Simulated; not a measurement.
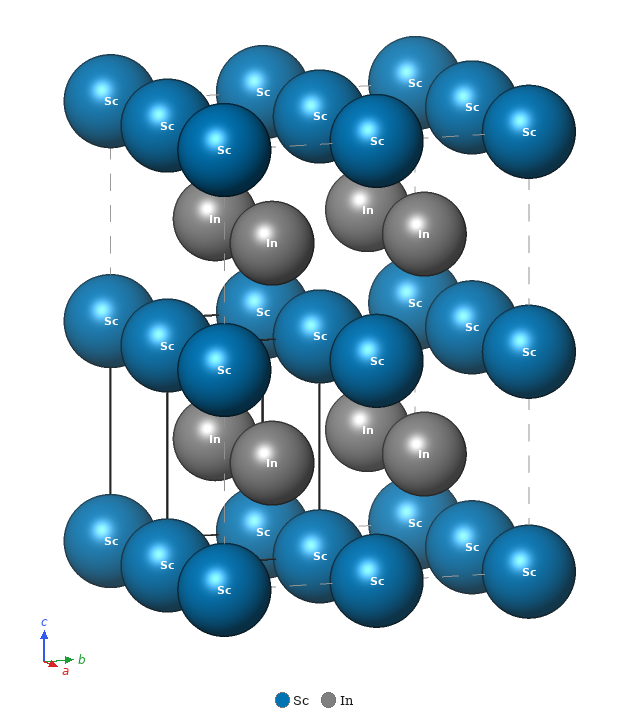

The figure gives a spheres-only picture of the atoms, viewed slightly off an axis. The drawing covers 2×2×2 cells, and the solid lines enclose one conventional unit cell. Cell: a = 2.966 Å, b = 2.966 Å, c = 4.066 Å, α = 90.00°, β = 90.00°, γ = 90.00°.

Caption:

The solid is ScIn. The structure has P4/mmm (No. 123) symmetry and a primitive tetragonal lattice. The prototype is CuAu (L1₀) type. One cell contains 1 Sc, 1 In, 2 atoms in all. Each Sc atom is coordinated by eight In and four Sc in a cuboctahedral arrangement (about 2.9 Å to In, 3.0 Å to Sc). Each In atom has eight Sc and four In in a cuboctahedral arrangement (about 2.9 Å to Sc, 3.0 Å to In) around it.

The model was built from a structure listed in the Materials Project. Earlier steps of the study may have refined or changed the cell and positions. It was the input of a calculation with the program.

At this level of theory the cell isn't at rest (compressed, at 21 GPa), so its distances can differ from those at equilibrium, the more so the softer the solid.

Cost: the PBEsol single point behind this (2 atoms in its input) needed 25 s of wall time on one thread of Arm Neoverse V2, with a peak memory of 0.47 GiB. Command: `dft run input.yaml --threads 1 --pin off --max-ram 2560MiB --backend cpu --events-out ev --progress --plain --runs-dir out`. The host was shared with other jobs. The program was a development build.
